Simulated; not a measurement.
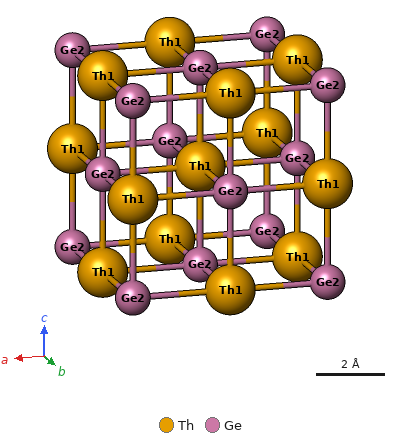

**Figure 1.** The input geometry (ball-and-stick view of the cell 4 times as large as that of the calculation, set on its symmetry axes, seen at an oblique angle; atoms are numbered from 1 in the order of the input).

## Elastic-constant calculation, with input and output: ThGe

The run: elastic-constant calculation of ThGe (2 atoms in the cell). Method and program: DFT, PBEsol, plane waves, PAW, no spin polarisation.

The structure derives from an entry of the Crystallography Open Database. Figures and captions count atoms from 1; the log counts them from 0 in places.

### Input file
```yaml
crystal:
  lattice:
    - [0.0, 3.023, 3.023]
    - [3.023, 0.0, 3.023]
    - [3.023, 3.023, 0.0]
  atoms:
    - { symbol: Th, position: [0.5, 0.5, 0.5] }
    - { symbol: Ge, position: [0.0, 0.0, 0.0] }
kpoints:
  mp_grid: { grid: [12, 12, 12] }
scf:
  occupations: { method: fermi_dirac, width: 0.1 }
  algorithm: direct_min
  convergence: { dr2_threshold: 1.0e-11 }
hamiltonian:
  xc: pbesol
  pseudopotentials: { kind: paw }
elastic:
  mode: relaxed_ion
  stencil: two_point
  amplitude: 0.005
```

Launched with:
```bash
dft run input.yaml --threads 1 --pin off --max-ram 2048MiB --backend cpu --events-out ev --progress --plain --runs-dir out
```

### What the program printed
```
Engine: dft, x86_64-unknown-linux-gnu
Pseudopotentials: kind: paw
Pseudopotential: Th, paw, valence charge 12, recommended cutoff 420 eV (normal), Th.paw
Pseudopotential: Ge, paw, valence charge 14, recommended cutoff 420 eV (normal), Ge.paw
Functional definition: PBEsol
  exchange = pbesol_x
  correlation = pbesol_c
Crystal: 2 atoms, lattice volume = 55.252 Å³
Basis set: ecut = 420 eV, 1067 PW (Γ), exchange–correlation on 60×60×60 points (8 copies of the dense FFT grid, shifted against one another)
Bands: 17, of which v1, the nominal top of the filled ones, is band 13 counted from 1 (12 counted from 0)
Symmetry: 48 space group operations
Space group: Fm-3m (ITA 225), of the structure as read, at distance tolerance 3.8e-5 Å
k-points: 72 of 1728
Non-local potential: Th, projectors of the file, l = 0: 3, l = 1: 2, l = 2: 2, l = 3: 3
Non-local potential: Ge, projectors of the file, l = 0: 2, l = 1: 2, l = 2: 3, l = 3: 1
PAW form: soft (Blöchl's): semilocal exchange-correlation on the pseudo side does not see the compensation charge
PAW frozen core: Th, regenerated for the run's functional, and the local potential with it (the file was generated under x = pbe(κ = 0.804, μ = 0.2195149727645171), c = pbe(β = 0.06672455060314922))
PAW frozen core: Ge, regenerated for the run's functional, and the local potential with it (the file was generated under x = pbe(κ = 0.804, μ = 0.2195149727645171), c = pbe(β = 0.06672455060314922))
PAW one-centre angular grid: Th, 590 points (default); XC on 64 Gauss nodes
PAW one-centre angular grid: Ge, 590 points (default); XC on 64 Gauss nodes
Initial density: superposition of atomic densities (neutral atoms: chi_scale 0, normalization atom), corrected by the library's trained network
Initial wavefunctions: pseudopotential atomic-orbital guess
Functional: x = pbesol(κ = 0.804, μ = 0.12345679012345678), c = pbesol(β = 0.046)
SCF iter   1: F=—  HF=-17311.143184 eV  |F-HF|=—  |Δ(HF+E_count)|=         —  Δρ=1.97e-3  dr2=1.72e-3  ethr=1.77e-3  ⟨swp⟩=5.8  Hψ=5427  notcnv=0
preconditioner: auto → Kerker (q_TF=auto, 2.406 Å⁻¹)  [metal: Δε(μ)=0.023 eV  Ē_g=16.741 eV  σ=0.100 eV  W_gap=0.06  n_scr=14 (ndim 8)  ℏωp=24.5 eV  f_vac=0.000  D(μ)=0.77/eV (n_scr^D=0)]
SCF iter   2: F=—  HF=-17311.145946 eV  |F-HF|=—  |Δ(HF+E_count)|=   2.76e-3  Δρ=1.18e-3  dr2=7.24e-4  ethr=6.62e-6  ⟨swp⟩=5.8  Hψ=4859  notcnv=0
iter 3 solved again at ethr=1.48e-7 eV; its pass at ethr=2.78e-6 eV (dr2=3.84e-5 eV) is discarded
SCF iter   3: F=—  HF=-17311.145421 eV  |F-HF|=—  |Δ(HF+E_count)|=   5.25e-4  Δρ=2.08e-4  dr2=5.15e-5  ethr=1.48e-7  ⟨swp⟩=5.2  Hψ=6284  notcnv=0
eigensolver tolerance schedule calibrated: the retry pair's looser diagonalisation under-reported the residual by θ = 0.25 (0.20/decade); ethr = c·dr2/N_el runs at the constant in force after the calibration composes with the one it found (an armed cap, an earlier calibration), c = 2.5e-2
SCF iter   4: F=—  HF=-17311.145399 eV  |F-HF|=—  |Δ(HF+E_count)|=   2.22e-5  Δρ=2.70e-5  dr2=6.29e-7  ethr=4.99e-8  ⟨swp⟩=4.1  Hψ=2678  notcnv=0  defer=1
SCF iter   5: F=—  HF=-17311.145399 eV  |F-HF|=—  |Δ(HF+E_count)|=   8.98e-8  Δρ=4.57e-6  dr2=1.11e-8  ethr=6.09e-10  ⟨swp⟩=6.7  Hψ=4540  notcnv=0
SCF iter   6: F=—  HF=-17311.145399 eV  |F-HF|=—  |Δ(HF+E_count)|=   6.53e-9  Δρ=9.09e-7  dr2=1.10e-9  ethr=1.07e-11  ⟨swp⟩=6.5  Hψ=4051  notcnv=0
SCF iter   7: F=—  HF=-17311.145399 eV  |F-HF|=—  |Δ(HF+E_count)|=  3.13e-10  Δρ=1.88e-7  dr2=5.18e-11  ethr=1.07e-12  ⟨swp⟩=5.5  Hψ=3250  notcnv=0
SCF iter   8: F=-17311.145399 eV  HF=-17311.145399 eV  |F-HF|=1.09e-11  |Δ(HF+E_count)|=  3.64e-12  Δρ=3.22e-8  dr2=8.23e-13  ethr=1.00e-12  ⟨swp⟩=2.5  Hψ=2254  notcnv=0
SCF 1 converged in 8 iterations: F = -17311.145399 eV  dr2 = 8.23e-13
  Residual-converged pass: ⟨swp⟩=5.5  Hψ=5045  notcnv=0  max |occ|·‖R‖ = 9.6e-9 eV (tolerance 1.0e-8 eV)  dr2=2.73e-12  dr2_onsite=6.88e-13  max |Δocc| = 9.6e-9
  greatest PAW one-centre occupation: 0.998 electrons in one spin orbital (limit 2), on the Ge atom at site 1 (counted from 0), in its partial waves of l = 2
Crystal: 2 atoms, lattice volume = 54.975 Å³
Symmetry: 16 space group operations
k-points: 163 of 1728
Initial density: handed on by an earlier stage of this run
Initial wavefunctions: those handed on with the density
iter 1 solved again at ethr=1.39e-6 eV; its pass at ethr=1.00e-1 eV (dr2=3.62e-4 eV) is discarded
SCF iter   1: F=—  HF=-17311.147095 eV  |F-HF|=—  |Δ(HF+E_count)|=         —  Δρ=4.93e-4  dr2=2.22e-4  ethr=1.39e-6  ⟨swp⟩=6.8  Hψ=17667  notcnv=0
preconditioner: auto → Kerker (q_TF=auto, 2.408 Å⁻¹)  [metal: Δε(μ)=0.011 eV  Ē_g=16.753 eV  σ=0.100 eV  W_gap=0.03  n_scr=14 (ndim 8)  ℏωp=24.5 eV  f_vac=0.000  D(μ)=0.77/eV (n_scr^D=0)]
SCF iter   2: F=—  HF=-17311.147021 eV  |F-HF|=—  |Δ(HF+E_count)|=   7.38e-5  Δρ=1.70e-4  dr2=2.96e-5  ethr=8.52e-7  ⟨swp⟩=4.0  Hψ=6094  notcnv=0
iter 3 solved again at ethr=2.20e-9 eV; its pass at ethr=1.14e-7 eV (dr2=5.72e-7 eV) is discarded
SCF iter   3: F=—  HF=-17311.147010 eV  |F-HF|=—  |Δ(HF+E_count)|=   1.06e-5  Δρ=3.03e-5  dr2=9.20e-7  ethr=2.20e-9  ⟨swp⟩=6.1  Hψ=15426  notcnv=0
eigensolver tolerance schedule calibrated: the retry pair's looser diagonalisation under-reported the residual by θ = 0.38 (0.22/decade); ethr = c·dr2/N_el runs at the constant in force after the calibration composes with the one it found (an armed cap, an earlier calibration), c = 2.1e-2
SCF iter   4: F=—  HF=-17311.147010 eV  |F-HF|=—  |Δ(HF+E_count)|=   3.10e-7  Δρ=6.67e-6  dr2=4.31e-8  ethr=7.27e-10  ⟨swp⟩=5.4  Hψ=7221  notcnv=0
SCF iter   5: F=—  HF=-17311.147010 eV  |F-HF|=—  |Δ(HF+E_count)|=   1.79e-8  Δρ=9.96e-7  dr2=4.69e-10  ethr=3.40e-11  ⟨swp⟩=5.0  Hψ=7697  notcnv=0
SCF iter   6: F=—  HF=-17311.147010 eV  |F-HF|=—  |Δ(HF+E_count)|=  2.22e-10  Δρ=1.64e-7  dr2=2.11e-11  ethr=1.00e-12  ⟨swp⟩=5.7  Hψ=8295  notcnv=0
SCF iter   7: F=-17311.147010 eV  HF=-17311.147010 eV  |F-HF|=3.64e-12  |Δ(HF+E_count)|=  3.64e-12  Δρ=1.74e-8  dr2=1.93e-13  ethr=1.00e-12  ⟨swp⟩=2.0  Hψ=4999  notcnv=0
SCF 2 converged in 7 iterations: F = -17311.147010 eV  dr2 = 1.93e-13
  Residual-converged pass: ⟨swp⟩=5.2  Hψ=10732  notcnv=0  max |occ|·‖R‖ = 9.9e-9 eV (tolerance 1.0e-8 eV)  dr2=5.92e-13  dr2_onsite=1.57e-13  max |Δocc| = 2.0e-8
Crystal: 2 atoms, lattice volume = 55.528 Å³
iter 1 solved again at ethr=4.53e-9 eV; its pass at ethr=1.00e-1 eV (dr2=1.18e-6 eV) is discarded
SCF iter   1: F=—  HF=-17311.141939 eV  |F-HF|=—  |Δ(HF+E_count)|=         —  Δρ=3.05e-4  dr2=1.08e-6  ethr=4.53e-9  ⟨swp⟩=5.2  Hψ=13359  notcnv=0
preconditioner: auto → Kerker (q_TF=auto, 2.404 Å⁻¹)  [metal: Δε(μ)=0.012 eV  Ē_g=16.740 eV  σ=0.100 eV  W_gap=0.03  n_scr=14 (ndim 8)  ℏωp=24.4 eV  f_vac=0.000  D(μ)=0.78/eV (n_scr^D=0)]
iter 2 solved again at ethr=3.48e-12 eV; its pass at ethr=4.16e-9 eV (dr2=9.05e-10 eV) is discarded
SCF iter   2: F=—  HF=-17311.141974 eV  |F-HF|=—  |Δ(HF+E_count)|=   3.41e-5  Δρ=1.74e-6  dr2=1.72e-9  ethr=3.48e-12  ⟨swp⟩=7.1  Hψ=15788  notcnv=0
eigensolver tolerance schedule calibrated: the retry pair's looser diagonalisation under-reported the residual by θ = 0.47 (0.15/decade); ethr = c·dr2/N_el runs at the constant in force after the calibration composes with the one it found (an armed cap, an earlier calibration), c = 4.2e-2
SCF iter   3: F=—  HF=-17311.141974 eV  |F-HF|=—  |Δ(HF+E_count)|=  5.02e-10  Δρ=4.34e-7  dr2=1.88e-10  ethr=2.79e-12  ⟨swp⟩=5.2  Hψ=8049  notcnv=0
SCF iter   4: F=-17311.141974 eV  HF=-17311.141974 eV  |F-HF|=3.64e-12  |Δ(HF+E_count)|=  1.09e-10  Δρ=1.93e-8  dr2=3.59e-13  ethr=1.00e-12  ⟨swp⟩=2.2  Hψ=5028  notcnv=0
SCF 3 converged in 4 iterations: F = -17311.141974 eV  dr2 = 3.59e-13
  Residual-converged pass: ⟨swp⟩=5.3  Hψ=10590  notcnv=0  max |occ|·‖R‖ = 1.0e-8 eV (tolerance 1.0e-8 eV)  dr2=1.07e-12  dr2_onsite=7.76e-14  max |Δocc| = 3.7e-9
Crystal: 2 atoms, lattice volume = 55.251 Å³
Symmetry: 8 space group operations
k-points: 280 of 1728
iter 1 solved again at ethr=5.50e-7 eV; its pass at ethr=1.00e-1 eV (dr2=1.43e-4 eV) is discarded
SCF iter   1: F=—  HF=-17311.145294 eV  |F-HF|=—  |Δ(HF+E_count)|=         —  Δρ=1.94e-4  dr2=1.53e-5  ethr=5.50e-7  ⟨swp⟩=6.6  Hψ=29247  notcnv=0
preconditioner: auto → Kerker (q_TF=auto, 2.406 Å⁻¹)  [metal: Δε(μ)=0.008 eV  Ē_g=16.749 eV  σ=0.100 eV  W_gap=0.02  n_scr=14 (ndim 8)  ℏωp=24.5 eV  f_vac=0.000  D(μ)=0.77/eV (n_scr^D=0)]
iter 2 solved again at ethr=2.65e-9 eV; its pass at ethr=5.89e-8 eV (dr2=6.88e-7 eV) is discarded
SCF iter   2: F=—  HF=-17311.145293 eV  |F-HF|=—  |Δ(HF+E_count)|=   7.85e-7  Δρ=2.67e-5  dr2=7.11e-7  ethr=2.65e-9  ⟨swp⟩=5.5  Hψ=23452  notcnv=0
SCF iter   3: F=—  HF=-17311.145293 eV  |F-HF|=—  |Δ(HF+E_count)|=   2.89e-7  Δρ=1.65e-6  dr2=1.26e-9  ethr=2.65e-9  ⟨swp⟩=3.1  Hψ=9069  notcnv=0
SCF iter   4: F=—  HF=-17311.145293 eV  |F-HF|=—  |Δ(HF+E_count)|=   9.44e-9  Δρ=4.82e-7  dr2=1.85e-10  ethr=4.86e-12  ⟨swp⟩=7.5  Hψ=18785  notcnv=0
SCF iter   5: F=—  HF=-17311.145293 eV  |F-HF|=—  |Δ(HF+E_count)|=  5.46e-11  Δρ=5.52e-8  dr2=3.83e-12  ethr=1.00e-12  ⟨swp⟩=3.4  Hψ=9593  notcnv=0
SCF iter   6: F=-17311.145293 eV  HF=-17311.145293 eV  |F-HF|=3.64e-12  |Δ(HF+E_count)|=  1.09e-11  Δρ=6.58e-9  dr2=1.83e-14  ethr=1.00e-12  ⟨swp⟩=2.0  Hψ=8566  notcnv=0
SCF 4 converged in 6 iterations: F = -17311.145293 eV  dr2 = 1.83e-14
  Residual-converged pass: ⟨swp⟩=5.1  Hψ=18131  notcnv=0  max |occ|·‖R‖ = 9.8e-9 eV (tolerance 1.0e-8 eV)  dr2=5.34e-14  dr2_onsite=8.50e-15  max |Δocc| = 2.4e-8
iter 1 solved again at ethr=1.38e-9 eV; its pass at ethr=1.00e-1 eV (dr2=3.58e-7 eV) is discarded
SCF iter   1: F=—  HF=-17311.145292 eV  |F-HF|=—  |Δ(HF+E_count)|=         —  Δρ=1.70e-4  dr2=3.38e-7  ethr=1.38e-9  ⟨swp⟩=5.4  Hψ=22957  notcnv=0
preconditioner: auto → Kerker (q_TF=auto, 2.406 Å⁻¹)  [metal: Δε(μ)=0.009 eV  Ē_g=16.749 eV  σ=0.100 eV  W_gap=0.02  n_scr=14 (ndim 8)  ℏωp=24.5 eV  f_vac=0.000  D(μ)=0.77/eV (n_scr^D=0)]
iter 2 solved again at ethr=1.08e-11 eV; its pass at ethr=1.30e-9 eV (dr2=2.80e-9 eV) is discarded
SCF iter   2: F=—  HF=-17311.145293 eV  |F-HF|=—  |Δ(HF+E_count)|=   4.56e-7  Δρ=2.30e-6  dr2=7.63e-9  ethr=1.08e-11  ⟨swp⟩=6.5  Hψ=21951  notcnv=0
eigensolver tolerance schedule calibrated: the retry pair's looser diagonalisation under-reported the residual by θ = 0.63 (0.30/decade); ethr = c·dr2/N_el runs at the constant in force after the calibration composes with the one it found (an armed cap, an earlier calibration), c = 1.1e-2
SCF iter   3: F=—  HF=-17311.145293 eV  |F-HF|=—  |Δ(HF+E_count)|=   2.40e-9  Δρ=5.12e-7  dr2=2.97e-10  ethr=3.17e-12  ⟨swp⟩=6.4  Hψ=14637  notcnv=0
SCF iter   4: F=-17311.145293 eV  HF=-17311.145293 eV  |F-HF|=7.28e-12  |Δ(HF+E_count)|=  9.82e-11  Δρ=5.61e-8  dr2=2.65e-12  ethr=1.00e-12  ⟨swp⟩=2.2  Hψ=8623  notcnv=0
SCF 5 converged in 4 iterations: F = -17311.145293 eV  dr2 = 2.65e-12
  Residual-converged pass: ⟨swp⟩=5.2  Hψ=18786  notcnv=0  max |occ|·‖R‖ = 9.9e-9 eV (tolerance 1.0e-8 eV)  dr2=4.47e-12  dr2_onsite=5.91e-13  max |Δocc| = 1.2e-10
SCF converged after 8 iterations
Stability not checked: this state was not tested for a lower state beside it, because a direct minimisation reached the state, and no test of it is asked (direct_minimisation; see scf.lower_state_search)
Free energy (F): -17311.145399 eV
Harris-Foulkes:  -17311.145399 eV  (|F-HF|=1.09e-11)
Internal energy: -17311.119418 eV  (E = F + TS)
E sigma→0 (E₀):  -17311.132408 eV
Entropy (-TS):   -0.025981 eV (-12.990 meV/atom)
Fermi energy:    11.975131 eV
--- Per-component energies (eV) ---
  E_band       = -127.278031
  E_kinetic    = 335.567456
  E_local      = -2801.495470  (includes V_loc(G=0)·N_el)
  E_nonlocal   = 577.287935
  E_hartree    = 1181.428588
  E_xc         = -461.665345
  E_vxc        = -243.323604  (∫ρ·V_xc dr)
  E_paw        = -13850.925811  (= ΣΔE_a)
  E_vpaw       = -358.171824  (= ΣTr[D̂ρ^β])
  E_aug_tail   = 0.000264  (compensation charges beyond the density's cutoff)
  E_ewald      = -2292.372300
  E_core_change = 1.055265  (= ΣΔE_core)
  E_smearing   = -0.025981  (= −TS)
  E_closure    = 0.000000  (closes the sum)
  Σ components = -17311.145399   (vs F -17311.145399, Δ=0.00e0)
--- Forces (eV/Å), atoms counted from 1 ---
  atom   1  Th     0.00000000    -0.00000000    -0.00000000
  atom   2  Ge     0.00000000    -0.00000000     0.00000000
  max |Σ_I F_I| component: 9.62e-29 eV/Å
--- Stress (GPa, compression-positive) ---
       -1.469464      -0.000000      -0.000000
        0.000000      -1.469464       0.000000
       -0.000000      -0.000000      -1.469464
  P = ⅓ Tr σ = -1.4695 GPa (-14.695 kbar)
--- Band table (eV; the first three rows and the last of 72) ---
  k-point 0: bands = ["-27.4636", "-11.2736", "-11.2736", "-11.2431", "-11.2431", "-11.2431", "-5.1021", "-5.1021", "-5.1021", "3.1134", "12.1247", "12.1247", "12.1247", "12.9068", "12.9068", "12.9068", "13.5702"]
  k-point 1: bands = ["-27.4620", "-11.2744", "-11.2744", "-11.2431", "-11.2429", "-11.2429", "-5.1519", "-5.1037", "-5.1037", "3.2422", "11.7108", "11.8983", "11.8983", "12.8538", "13.0024", "13.0024", "13.7995"]
  k-point 2: bands = ["-27.4576", "-11.2764", "-11.2764", "-11.2432", "-11.2425", "-11.2425", "-5.2830", "-5.1082", "-5.1082", "3.6029", "10.8728", "11.4379", "11.4379", "12.7975", "13.2205", "13.2205", "14.1506"]
  k-point 71: bands = ["-27.4323", "-11.2801", "-11.2686", "-11.2420", "-11.2420", "-11.2383", "-5.4709", "-5.4709", "-5.3258", "4.5425", "10.0795", "10.9663", "10.9663", "13.4206", "13.4206", "14.2757", "14.2757"]
--- Elastic constants: 2 strain directions × 2 members + reference (group order 48) ---
  dense FFT box of the reference and of every strained cell: 30×30×30
  strains applied: 11, 23; error gains: componentwise 1.00 (the most a stress slope's error grows in a printed constant), spectral 1.73 (1 for all six strains in a standard setting)
  C = ∂σ_k/∂η_j (tension-positive GPa; Voigt order 11 22 33 23 13 12):
       210.391     26.185     26.185      0.000      0.000     -0.000
        26.185    210.391     26.185     -0.000      0.000      0.000
        26.185     26.185    210.391      0.000     -0.000     -0.000
         0.000     -0.000     -0.000     25.340      0.000      0.000
        -0.000      0.000     -0.000     -0.000     25.340      0.000
         0.000     -0.000     -0.000      0.000     -0.000     25.340
  reference stress σ⁰ (GPa):      1.469      1.469      1.469      0.000      0.000     -0.000
  C* (energy form; C + prestress term) asymmetry max|C*_kj − C*_jk| = 2.487e-14 GPa — a small one proves nothing (zero by symmetry where the batch's group is 432, −43m or m−3m); a large one is finite-difference/SCF noise where every solve meets its electron count
  moduli (Voigt/Reuss/Hill, GPa): K = 87.59/87.59/87.59   G = 52.05/35.69/43.87   E = 112.77   ν = 0.285
  mechanically stable: yes (min eigenvalue of sym C = 25.34 GPa)
  strain η (Voigt 11):  stress-route row diagonal C_11 = 210.39 GPa, energy-path curvature d²(F+E_count+ΔE)/dδ²/Ω₀ = 210.39 GPa
         δ    σ_11 (GPa)             F (eV)   n_scf  n_hpsi   n_pw
    -5.000e-3       0.3889      -17311.1470098       7  165515   1098   relax 0 steps, max|allowed force component| 1.58e-30 eV/Å
     5.000e-3       2.4929      -17311.1419735       4   99719   1106   relax 0 steps, max|allowed force component| 6.39e-29 eV/Å
  strain η (Voigt 23):  stress-route row diagonal C_44 = 25.34 GPa, energy-path curvature d²(F+E_count+ΔE)/dδ²/Ω₀ = 24.53 GPa
         δ    σ_23 (GPa)             F (eV)   n_scf  n_hpsi   n_pw
    -5.000e-3      -0.1267      -17311.1452927       6  262611   1102   relax 0 steps, max|allowed force component| 1.89e-29 eV/Å
     5.000e-3       0.1267      -17311.1452927       4  153464   1102   relax 0 steps, max|allowed force component| 1.34e-29 eV/Å
```

### File elastic.tsv
```
# convention: tension-positive GPa; Voigt order 11 22 33 23 13 12; engineering shear strains; stresses and constants hold the Pulay correction, whose part of sigma0, of c and of each member's stress the lines and columns named pulay_correction_..._gpa give (of
# sigma0_gpa = 1.4694640987e0 1.4694640987e0 1.4694640987e0 1.8528889464e-16 4.6322223661e-16 -3.2425556563e-16
# pulay_correction_sigma0_gpa = -1.7630725617e-2 -1.7630725617e-2 -1.7630725617e-2 -1.1309136636e-20 -2.8272841590e-21 2.8272841590e-20
# c_energy_asymmetry_gpa = 2.4868995752e-14
# group_order = 48
# error_gain_componentwise = 1.0000000000e0	error_gain_spectral = 1.7320508076e0
# k_voigt_gpa = 8.7587040521e1	k_reuss_gpa = 8.7587040521e1	k_hill_gpa = 8.7587040521e1
# g_voigt_gpa = 5.2045186460e1	g_reuss_gpa = 3.5687413142e1	g_hill_gpa = 4.3866299801e1
# youngs_gpa = 1.1277228321e2	poisson = 2.8540911505e-1
# min_eigenvalue_gpa = 2.5339839027e1	stable = true
# k	c_k1_gpa	c_k2_gpa	c_k3_gpa	c_k4_gpa	c_k5_gpa	c_k6_gpa	c_energy_k1_gpa	c_energy_k2_gpa	c_energy_k3_gpa	c_energy_k4_gpa	c_energy_k5_gpa	c_energy_k6_gpa	pulay_correction_c_k1_gpa	pulay_correction_c_k2_gpa	pulay_correction_c_k3_gpa	pulay_correction_c_k4_gpa	pu
```

### Key numbers

| quantity | value |
| --- | --- |
| outcome | converged |
| space group (tolerance 0.01 Å) | Fm-3m (225) |
| electrons treated | 26 |
| free energy | −17311.1454 eV |
| Fermi energy | 11.975 eV |
| pressure | −1.47 GPa |
| largest force (length of the vector) | under 0.001 eV/Å |
| hardware | 1 thread of Intel Xeon (Sapphire Rapids), 64 GiB of memory available, shared host |
| wall time | 1.8 min |
| peak memory | 0.89 GiB |

### Notes

Settings chosen away from the usual ones: scf.algorithm = "direct_min", scf.occupations.method = "fermi_dirac", scf.occupations.width = 0.1, scf.convergence.dr2_threshold = 1e-11. Spin–orbit coupling is left out, which matters for Th.
